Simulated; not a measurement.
# Cu 3d states at the surface of Cu

A free-standing slab of Cu with (100) faces, 8 atomic layers thick. A PBEsol calculation by the program (a plane-wave cutoff of 420 eV and 20 × 20 × 1 k-points). Curves are smoothed (Gaussian, σ = 0.15 eV).

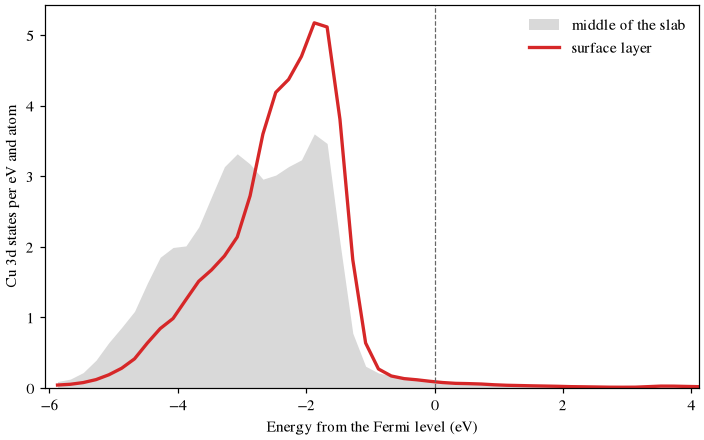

In the range drawn the filled Cu 3d states of a surface atom lie at −2.45 eV on average, those of an atom in the middle of the slab at −2.91 eV. At the Fermi level the surface atom has 0.089 Cu 3d states per eV, the inner one 0.10.

So thin a slab has no true bulk in its middle.

Cost of the run (SCF, states at listed k-points, fields at the nuclei and DOS, PBEsol, Cu, 8 atoms, k-mesh 20×20×1, cutoff 420 eV): 37 s of wall time on 4 threads of Arm Neoverse V1, shared host.
